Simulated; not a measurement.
# Bands by layer and vacuum level of monolayer T-MoS2, part 2 of 3

Wanted: the bands by layer, the work function or ionisation potential, and valence spectra of monolayer T-MoS2.

DFT, PBE, plane-wave PAW, default files, scalar-relativistic (the session's first sound run).

So far, work function, upper face (eV): step 2 (relaxation) 5.09.

**3. Bands by layer**

The main run: bands along the zone's path, the projected DOS and the planar potential.

Input file input.yaml:

```yaml
crystal:
  lattice:
    - [3.1709999998, 0.0, 0.0]
    - [-1.5854999999, 2.7461665552, 0.0]
    - [0.0, 0.0, 18.0574983333]
  atoms:
    - { symbol: S, position: [0.3333333333, 0.6666666667, 0.5879965869] }
    - { symbol: Mo, position: [0.6666666667, 0.3333333333, 0.5] }
    - { symbol: S, position: [0.0, 0.0, 0.4120034131] }
kpoints:
  mp_grid: { grid: [12, 12, 1] }
scf:
  occupations: { method: fermi_dirac, width: 0.02 }
  n_extra_bands: 8
hamiltonian:
  xc: pbe
  pseudopotentials: { kind: paw }
output:
  forces: true
  write_potential: true
  volumetric_format: []
  efg: { contact_densities: true }
  dos:
    projected: true
    de: 0.05
    e_range: [-30, 12]
    method: { smearing: { sigma: 0.12, scheme: gaussian } }
  eigenstates:
    kpoints:
      - [0.33333333, 0.33333333, 0.0]
      - [0.31666667, 0.31666667, 0.0]
      - [0.3, 0.3, 0.0]
      - [0.28333333, 0.28333333, 0.0]
      - [0.26666667, 0.26666667, 0.0]
      - [0.25, 0.25, 0.0]
      # [... 40 more points ...]
      - [0.36666667, 0.26666667, 0.0]
      - [0.35, 0.3, 0.0]
    e_range: [-8.0, 6.0]
    unfold:
      supercell_matrix: [[1, 0, 0], [0, 1, 0], [0, 0, 1]]
      layers:
        axis: 3
        edges: [0.193825, 0.436505, 0.45767, 0.54233, 0.563495, 0.806175]
```

On the command line:

```sh
$ dft run input.yaml --threads 2 --pin off --max-ram 4096MiB --backend cpu --events-out ev --progress --plain --runs-dir out
```

Numbers of over 12 decimals in the logs are rounded to 6 here.

Log:

```text
[...]
Mo: output.efg is read without spin–orbit coupling, which moves field gradients at and beside such atoms by some per cent and up to a factor of two; PAW files take it under magnetization.noncollinear and magnetization.spin_orbit
[...]
Crystal: 3 atoms, lattice volume = 157.246 Å³
Basis set: ecut = 420 eV, 3049 PW (Γ), exchange–correlation on 48×48×250 points (8 copies of the dense FFT grid, shifted against one another)
Bands: 21, of which v1, the nominal top of the filled ones, is band 13 counted from 1 (12 counted from 0)
Symmetry: 12 space group operations
[...]
k-points: 19 of 144
[...]
SCF iter   1: F=—  HF=-6761.970345 eV  |F-HF|=—  |Δ(HF+E_count)|=         —  Δρ=3.25e-3  dr2=1.38e-2  ethr=1.77e-3  ⟨swp⟩=9.6  Hψ=2743  notcnv=0  defer=1
[...]
SCF iter   6: F=-6761.969258 eV  HF=-6761.969258 eV  |F-HF|=7.20e-8  |Δ(HF+E_count)|=   5.41e-7  Δρ=3.95e-6  dr2=1.54e-8  ethr=3.85e-10  ⟨swp⟩=18.5  Hψ=3488  notcnv=0
SCF 1 converged in 6 iterations: F = -6761.969258 eV  dr2 = 1.54e-8
[...]
NSCF: frozen V_eff on 48 k-points
[...]
SCF converged after 6 iterations
Free energy (F): -6761.969258 eV
[...]
Internal energy: -6761.966723 eV  (E = F + TS)
E sigma→0 (E₀):  -6761.967991 eV
Entropy (-TS):   -0.002535 eV (-0.845 meV/atom)
Fermi energy:    0.436048 eV
[...]
--- Forces (eV/Å), atoms counted from 1 ---
  atom   1  S     -0.00000000     0.00000000     0.10605330
  atom   2  Mo     0.00000000    -0.00000000     0.00000000
  atom   3  S      0.00000000    -0.00000000    -0.10605330
  max |Σ_I F_I| component: 1.39e-17 eV/Å
--- PAW observables at the nuclei: V_zz in 10²¹ V/m², potentials from the cell's mean, atoms counted from 1 ---
  atom   1  S  V_zz =    -5.735555   η = 0.0000   by run symmetry: allowed
            electrostatic potential = -1625.094296 V   contact ρ = 19771.766136 e/Å³
  atom   2  Mo V_zz =   -10.192763   η = 0.0000   by run symmetry: allowed
            electrostatic potential = -6339.505596 V   contact ρ = 595254.148699 e/Å³
  atom   3  S  V_zz =    -5.735555   η = 0.0000   by run symmetry: allowed
            electrostatic potential = -1625.094296 V   contact ρ = 19771.766136 e/Å³
--- Band table (eV; the first three rows and the last of 19) ---
  k-point 0: bands = [... 9 lower, -2.5771, -0.5452, -0.4694, -0.4694, 0.2516, 0.2516, 3.6378, 3.6378, ... 4 higher]
  k-point 1: bands = [... 9 lower, -2.2262, -1.1347, -0.8583, -0.5511, 0.4716, 0.6200, 3.2801, 3.5811, ... 4 higher]
  k-point 2: bands = [... 9 lower, -2.5238, -1.7795, -1.3233, -0.6793, 0.7202, 1.0360, 2.8077, 3.5177, ... 4 higher]
  k-point 18: bands = [... 9 lower, -3.4617, -3.4617, -3.3296, 0.9034, 0.9034, 1.3006, 3.6586, 3.6586, ... 4 higher]
```

Elapsed: 5.5 s, on 2 threads of Arm Neoverse V2, shared host; peak memory 0.47 GiB; 11 s of CPU time.

In the SCF lines HF is the Harris–Foulkes energy and dr2 the Hartree energy of the density residual, in eV; the loop may stop once dr2 is under the threshold and the program's other checks hold. Hψ counts applications of the Hamiltonian.

Numbers from this step:

* free energy: -6761.9693 eV
* energy at zero smearing: -6761.9680 eV
* zero of energy: Fermi level
* share of occupied states in no projected shell: 0.0106 of the occupied states in the window
* DOS at the Fermi level: 1.947 states/eV/cell

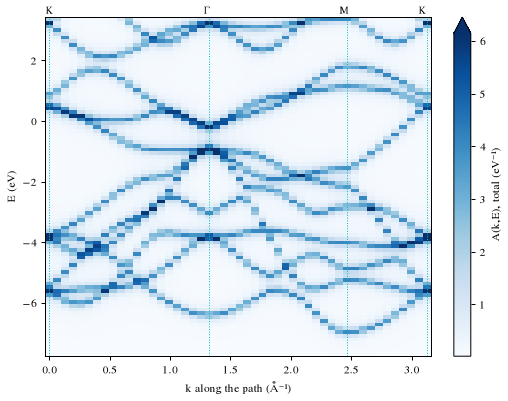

A(k,E), total over k along the path and E. Zero: Fermi level.

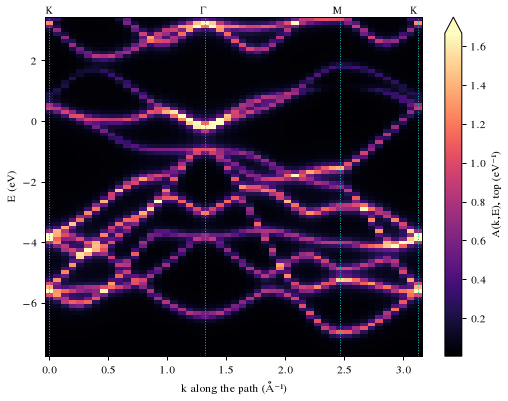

A(k,E), top over k along the path and E. Zero: Fermi level.

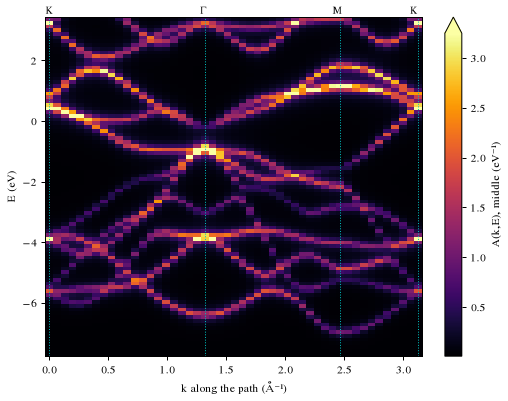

A(k,E), middle over k along the path and E. Zero: Fermi level.

Peaks of A(k,E) at the labelled points: for each region the eleven nearest the zero at most, each over 6 % of that point's highest, and the highest may be left out; weight and spread sum the levels within three half widths or 0.3 eV, so near peaks share levels. Peaks of the spectral function, the first 40 of 60 rows:

| point | weight on | E (eV) | A (1/eV) | weight near the peak | rms spread of levels (eV) |
| --- | --- | --- | --- | --- | --- |
| K | total | -5.64 | 8.492 | 3 | 0.098 |
| K | total | -5.44 | 5.081 | 3 | 0.098 |
| K | total | -3.9 | 9.025 | 3 | 0.062 |
| K | total | 0.46 | 8.053 | 2 | 0 |
| K | total | 0.86 | 4.298 | 1 | 0 |
| K | total | 3.22 | 7.963 | 2 | 0 |
| K | top | -5.64 | 2.324 | 0.88 | 0.101 |
| K | top | -5.44 | 1.653 | 0.88 | 0.101 |
| K | top | -3.88 | 2.421 | 0.903 | 0.066 |
| K | top | -3.78 | 2.2 | 0.903 | 0.066 |
| K | top | 0.46 | 1.287 | 0.324 | 0 |
| K | top | 0.86 | 0.258 | 0.051 | 0 |
| K | top | 3.22 | 1.342 | 0.337 | 0 |
| K | middle | -5.64 | 2.196 | 0.65 | 0.079 |
| K | middle | -3.9 | 3.275 | 0.864 | 0.033 |
| K | middle | 0.46 | 4.894 | 1.211 | 0 |
| K | middle | 0.86 | 3.14 | 0.742 | 0 |
| K | middle | 3.22 | 4.376 | 1.099 | 0 |
| Γ | total | -6.4 | 3.987 | 1 | 0 |
| Γ | total | -3.82 | 7.964 | 2 | 0 |
| Γ | total | -3.02 | 4.056 | 1 | 0 |
| Γ | total | -0.92 | 10.32 | 3 | 0.036 |
| Γ | total | -0.18 | 8.083 | 2 | 0 |
| Γ | total | 3.2 | 7.995 | 2 | 0 |
| Γ | top | -6.4 | 0.825 | 0.207 | 0 |
| Γ | top | -3.82 | 1.065 | 0.265 | 0 |
| Γ | top | -3.02 | 1.257 | 0.314 | 0 |
| Γ | top | -0.96 | 1.082 | 0.309 | 0.036 |
| Γ | top | -0.18 | 3.13 | 0.785 | 0 |
| Γ | top | 3.2 | 2.481 | 0.621 | 0 |
| Γ | middle | -6.4 | 1.974 | 0.495 | 0 |
| Γ | middle | -3.82 | 4.611 | 1.163 | 0 |
| Γ | middle | -3.02 | 0.724 | 0.169 | 0 |
| Γ | middle | -0.92 | 6.804 | 1.903 | 0.031 |
| Γ | middle | -0.18 | 0.558 | 0.117 | 0 |
| Γ | middle | 3.2 | 2.662 | 0.668 | 0 |
| M | total | -5.26 | 4.158 | 1 | 0 |
| M | total | -4.88 | 4.208 | 1 | 0 |
| M | total | -4.02 | 4.054 | 1 | 0 |
| M | total | -2.84 | 4.08 | 1 | 0 |

The DOS has structure finer than the step of the table below, so its rows give means over 1 eV, whole bins alone (the curve runs from -16.6 to 5.88 eV). Peaks (eV: height): total -13.3: 4.17, -5.5: 6.23, -4.1: 4.25, -2.7: 3.83; S 3p -5.5: 4.02, -4.1: 2.53, -2.9: 2.80, 0.3: 1.41; Mo 4d -5.5: 1.89, 0.7: 1.95, 1.1: 1.98, 1.6: 2.14; S 3s -13.3: 3.20; Mo 5p* 2.6: 0.258, 5.5: 1.68.

* holds the states left over by the projection beside any projected weight of its own. DOS against E, zero at the Fermi level; means over each step; values in states/eV/cell:

| E (eV) | total | S 3p | Mo 4d | S 3s | Mo 5p* | Mo 5s |
| --- | --- | --- | --- | --- | --- | --- |
| -16 | 0 | 0 | 0 | 0 | 0 | 0 |
| -15 | 0.186 | 0.00362 | 5.1e-4 | 0.107 | 5.2e-4 | 0.0743 |
| -14 | 1.04 | 0.0324 | 0.0523 | 0.787 | 0.00973 | 0.162 |
| -13 | 2.71 | 0.0598 | 0.342 | 2.21 | 0.0214 | 0.0759 |
| -12 | 0.0591 | 9.2e-4 | 0.00210 | 0.0549 | 6.8e-4 | 2.9e-4 |
| -11 | 0 | 0 | 0 | 0 | 0 | 0 |
| -10 | 0 | 0 | 0 | 0 | 0 | 0 |
| -9 | 0 | 0 | 0 | 0 | 0 | 0 |
| -8 | 0 | 0 | 0 | 0 | 0 | 0 |
| -7 | 0.348 | 0.207 | 0.106 | 0.00428 | 0.00408 | 0.0261 |
| -6 | 2.04 | 1.24 | 0.646 | 0.0561 | 0.0331 | 0.0696 |
| -5 | 2.46 | 1.53 | 0.750 | 0.0810 | 0.0471 | 0.0474 |
| -4 | 3.30 | 1.88 | 1.20 | 0.130 | 0.0541 | 0.0295 |
| -3 | 2.45 | 1.76 | 0.540 | 0.0818 | 0.0556 | 0.0132 |
| -2 | 1.50 | 0.998 | 0.440 | 0.0253 | 0.0301 | 0.00455 |
| -1 | 1.55 | 0.626 | 0.882 | 0.0105 | 0.0282 | 0.00262 |
| 0 | 1.53 | 0.748 | 0.745 | 0.00768 | 0.0236 | 0.00910 |
| 1 | 2.06 | 0.505 | 1.50 | 0.00580 | 0.0257 | 0.0304 |
| 2 | 1.47 | 0.400 | 0.954 | 0.0291 | 0.0644 | 0.0249 |
| 3 | 2.14 | 0.976 | 0.963 | 0.0735 | 0.124 | 0.00325 |
| 4 | 1.16 | 0.414 | 0.498 | 0.0856 | 0.121 | 0.0382 |
| 5 | 0.787 | 0.0128 | 0.0121 | 0.0128 | 0.720 | 0.0286 |

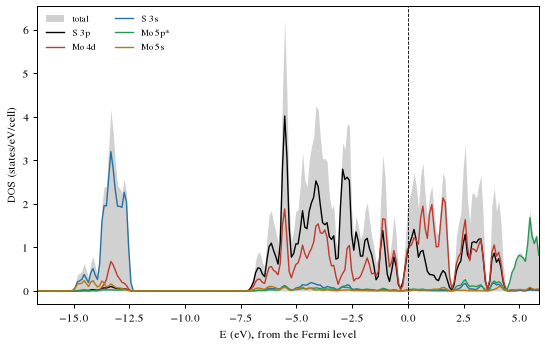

DOS, plotted against E.

This run's widths, added to any smearing of the DOS itself: Gaussian 0.35 eV, Lorentzian 0.05 eV plus 0.05 an eV of depth. Table of intensity by binding energy, zero at the Fermi level; values in % of the maximum within 13 eV:

| binding energy (eV) | 150 eV | 1486.7 eV | 5950 eV |
| --- | --- | --- | --- |
| -1 | 0.949 | 0.898 | 0.375 |
| 0 | 17.0 | 18.0 | 5.24 |
| 1 | 48.6 | 59.8 | 17.3 |
| 2 | 50.0 | 38.7 | 12.3 |
| 3 | 79.4 | 50.9 | 18.3 |
| 4 | 98.1 | 87.0 | 30.5 |
| 5 | 65.8 | 54.0 | 19.7 |
| 6 | 50.4 | 41.6 | 15.7 |
| 7 | 12.6 | 10.5 | 4.32 |
| 8 | 2.59 | 2.55 | 1.51 |
| 9 | 1.83 | 2.17 | 1.68 |
| 10 | 2.07 | 2.87 | 2.60 |
| 11 | 3.64 | 5.54 | 5.40 |
| 12 | 13.2 | 21.0 | 21.1 |
| 13 | 63.4 | 102 | 102 |
| 14 | 32.1 | 51.5 | 53.7 |
| 15 | 8.53 | 13.7 | 14.9 |
| 16 | 2.55 | 4.03 | 4.18 |

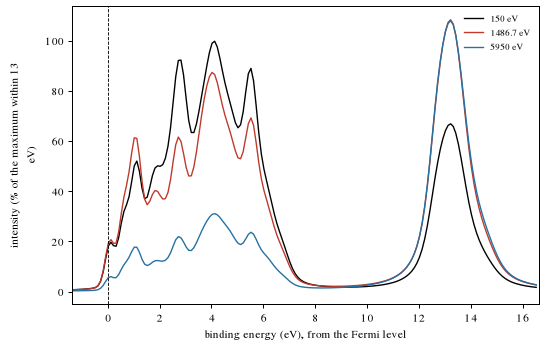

Intensity against binding energy.

Maxima picked by a test of local sharpness, so broad peaks and shoulders can be missing; peaks within 0.45 eV of a curve's cut are left out. Valence peaks, by row:

| photon energy (eV) | binding energy (eV) | height (% of the maximum within 13 eV) | main shell | its share (%) |
| --- | --- | --- | --- | --- |
| 150 | 13.2 | 66.93 | S 3s | 89.62 |
| 150 | 5.5 | 89.33 | S 3p | 78.69 |
| 150 | 4.1 | 100 | S 3p | 73.25 |
| 150 | 2.8 | 93.07 | S 3p | 84.15 |
| 150 | 1.1 | 52.38 | S 3p | 59.63 |
| 150 | 0.1 | 19.79 | S 3p | 66.1 |
| 1487 | 13.2 | 108.4 | S 3s | 87.9 |
| 1487 | 5.5 | 69.3 | Mo 4d | 56.41 |
| 1487 | 4.05 | 87.48 | Mo 4d | 60.73 |
| 1487 | 2.75 | 61.75 | Mo 4d | 45.04 |
| 1487 | 1.85 | 40.48 | Mo 4d | 62.06 |
| 1487 | 1.05 | 62.22 | Mo 4d | 80.64 |
| 1487 | 0.1 | 20.89 | Mo 4d | 75.81 |
| 5950 | 13.2 | 108 | S 3s | 94.7 |
| 5950 | 5.55 | 23.7 | Mo 4d | 44.72 |
| 5950 | 4.1 | 31.13 | Mo 4d | 45.33 |
| 5950 | 2.75 | 22.04 | Mo 4d | 34.14 |
| 5950 | 1.05 | 18.01 | Mo 4d | 75.34 |
| 5950 | 0.1 | 6.048 | Mo 4d | 70.8 |

From the Fermi level. Planar mean, electrostatic potential against z:

| z (Å) | planar mean, electrostatic potential (eV) |
| --- | --- |
| 0 | 5.09 |
| 1 | 5.09 |
| 2 | 5.09 |
| 3 | 5.09 |
| 4 | 5.09 |
| 5 | 5.07 |
| 6 | 4.53 |
| 7 | -5.21 |
| 8 | -7.02 |
| 9 | -19.4 |
| 10 | -6.75 |
| 11 | -6.04 |
| 12 | 4.43 |
| 13 | 5.06 |
| 14 | 5.09 |
| 15 | 5.09 |
| 16 | 5.09 |
| 17 | 5.09 |

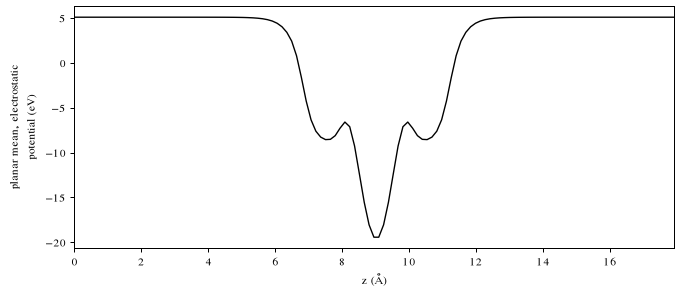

Planar mean, electrostatic potential against z.

The intensity has structure finer than the step of the table below, so its rows give means over 2 eV, whole bins alone (the curve runs from -16.6 to 1.38 eV). Peaks (eV: height): S K-beta -4.1: 100.0; S K-beta, E along x -5.4: 92.1, -3.9: 94.3; S K-beta, E along y -5.4: 92.1, -3.9: 94.3; S K-beta, E along z -4.3: 120, -2.8: 135; S L2,3 -13.2: 99.9.

Shapes are the site's partial DOS without matrix elements, which overweights lines from ligand s bands. Intensity against emission energy less the core level's binding energy, zero at the Fermi level; means over each step; values in % of the unpolarised maximum:

| emission energy less the core level's binding energy (eV) | S K-beta | S K-beta, E along x | S K-beta, E along y | S K-beta, E along z | S L2,3 | Mo L-beta2 |
| --- | --- | --- | --- | --- | --- | --- |
| -14 | 2.20 | 2.24 | 2.24 | 2.11 | 54.4 | 12.5 |
| -12 | 2.00 | 1.93 | 1.93 | 2.13 | 33.3 | 11.8 |
| -10 | 2.40 | 2.46 | 2.46 | 2.27 | 2.54 | 8.72 |
| -8 | 8.49 | 9.54 | 9.54 | 6.39 | 1.03 | 19.4 |
| -6 | 60.2 | 64.5 | 64.5 | 51.5 | 3.21 | 63.6 |
| -4 | 92.3 | 85.1 | 85.1 | 107 | 6.73 | 94.4 |
| -2 | 67.9 | 59.9 | 59.9 | 83.6 | 2.81 | 76.4 |
| 0 | 18.9 | 17.0 | 17.0 | 20.9 | 0.357 | 44.6 |

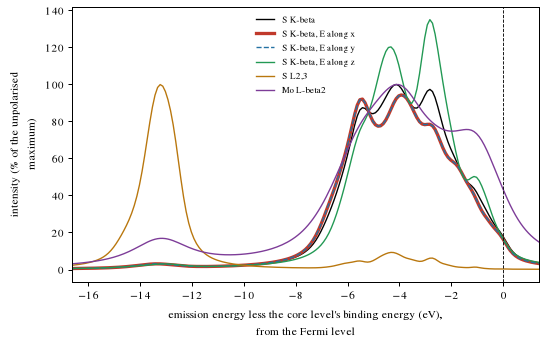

Intensity, plotted against emission energy less the core level's binding energy.

Sums over each group's atoms; left-over states aren't shared out by site. Site centres, by row:

| group | element | shell | occupied states | centre of occupied part (eV) | centre up to the window's top (eV) |
| --- | --- | --- | --- | --- | --- |
| layer 1 | S | 3s | 1.773 | -12.27 | -11.35 |
| layer 1 | S | 3p | 4.258 | -3.883 | -2.366 |
| layer 2 | Mo | 5s | 0.5075 | -10.57 | -7.333 |
| layer 2 | Mo | 4d | 5.149 | -4.199 | -1.376 |
| layer 3 | S | 3s | 1.773 | -12.27 | -11.35 |
| layer 3 | S | 3p | 4.258 | -3.883 | -2.366 |

Shapes are the site's partial DOS without matrix elements, which overweights lines from ligand s bands. Emission peaks, by row:

| line | energy (eV) | height (%) |
| --- | --- | --- |
| S K-beta | -5.4 | 87.52 |
| S K-beta | -4.15 | 100 |
| S K-beta | -2.85 | 97.35 |
| S K-beta, E along x | -5.45 | 92.32 |
| S K-beta, E along x | -3.95 | 94.34 |
| S K-beta, E along y | -5.45 | 92.32 |
| S K-beta, E along y | -3.95 | 94.34 |
| S K-beta, E along z | -4.35 | 120.4 |
| S K-beta, E along z | -2.8 | 135.1 |
| S K-beta, E along z | -1.1 | 50.32 |
| S L2,3 | -13.2 | 100 |
| S L2,3 | -4.3 | 9.272 |
| S L2,3 | -2.75 | 6.227 |
| Mo L-beta2 | -13.15 | 16.85 |
| Mo L-beta2 | -4.1 | 100 |
| Mo L-beta2 | -1.4 | 75.68 |

Recipe: projected DOS times atomic cross section and asymmetry factor (unpolarised light, 90° from the beam), occupied states only, Fermi edge at 300 K, a Lorentzian width of 0.05 eV growing by 0.05 eV per eV of binding energy, and a resolution of 0.35 eV. Each atom is damped by exp[−depth/(λ cos θ)], θ = 30° from the normal, λ from the universal curve. Curves are cut 10 eV under the photon energy, above any shell that the free atom's threshold puts out of reach, or at the lower edge of the window: 16.6 eV at 150 eV, 16.6 eV at 1486.7 eV and 16.6 eV at 5950 eV. A star in tables and legends marks shells that hold the states left over by the projection (1.1 % of the filled ones), a stand-in for orbitals that the files don't project on. Matrix elements of the solid and inelastic losses aren't modelled, nor non-dipole terms, which matter above 3 keV.

How the area divides among the shells (%):

| shell | 150 eV | 1486.7 eV | 5950 eV |
| --- | --- | --- | --- |
| S 3s | 24.3 | 37.7 | 67.8 |
| S 3p | 58.1 | 20.1 | 9.2 |
| Mo 5s | 0.4 | 1.2 | 4.2 |
| Mo 4d | 17.1 | 40.8 | 18.5 |

Regions along c: top from 10.2 to 14.6 Å, middle from 8.3 to 9.8 Å.

States with weight above 0.08 nearest the zero at K of the zone, within the window kept, -7.0 to 3.4 eV (levels that the program groups as degenerate share a row):

| E (eV) | weight, total | weight, top | weight, middle |
| --- | --- | --- | --- |
| -5.64 | 2.00 | 0.54 | 0.54 |
| -5.43 | 1.00 | 0.34 | 0.12 |
| -3.90 | 2.00 | 0.50 | 0.81 |
| -3.77 | 1.00 | 0.41 | 0.06 |
| 0.47 | 2.00 | 0.32 | 1.21 |
| 0.86 | 1.00 | 0.05 | 0.74 |
| 3.22 | 2.00 | 0.34 | 1.10 |

States with weight above 0.08 nearest the zero at Γ of the zone, within the window kept, -7.0 to 3.4 eV (levels that the program groups as degenerate share a row):

| E (eV) | weight, total | weight, top | weight, middle |
| --- | --- | --- | --- |
| -6.40 | 1.00 | 0.21 | 0.49 |
| -3.83 | 2.00 | 0.27 | 1.16 |
| -3.01 | 1.00 | 0.31 | 0.17 |
| -0.98 | 1.00 | 0.20 | 0.40 |
| -0.91 | 2.00 | 0.10 | 1.50 |
| -0.18 | 2.00 | 0.79 | 0.12 |
| 3.20 | 2.00 | 0.62 | 0.67 |

States with weight above 0.08 nearest the zero at M of the zone, within the window kept, -7.0 to 3.4 eV (levels that the program groups as degenerate share a row):

| E (eV) | weight, total | weight, top | weight, middle |
| --- | --- | --- | --- |
| -6.96 | 1.00 | 0.28 | 0.25 |
| -5.25 | 1.00 | 0.38 | 0.10 |
| -4.88 | 1.00 | 0.22 | 0.46 |
| -4.02 | 1.00 | 0.21 | 0.37 |
| -2.84 | 1.00 | 0.30 | 0.25 |
| -2.13 | 1.00 | 0.18 | 0.48 |
| -1.57 | 1.00 | 0.38 | 0.09 |
| 1.13 | 1.00 | 0.01 | 0.95 |
| 1.81 | 1.00 | 0.09 | 0.70 |

The largest force component on a free atom is 0.106 eV/Å. The relaxation held a dispersion term that this run leaves out, so the two needn't agree; the term doesn't enter the levels. At the Fermi level the DOS is 1.95 states/eV a cell, and on the broadened curves Mo 4d holds 50 % of the total there.

[end of part 2 of 3]

[Logs are printed without paths, hosts, clocks, repeated set-up lines and the standing remarks that a program may print on its own settings, such as how far it seeks lower states.]

[Hosts, paths, dates, database ids (printed as entryN), source tags and the programs' standing remarks are cut or masked in the printed files.]

[Maps of the electrostatic potential energy from the program leave out the sawtooth potential of an applied field or a dipole correction, so their vacuum need not be flat; work functions include it.]
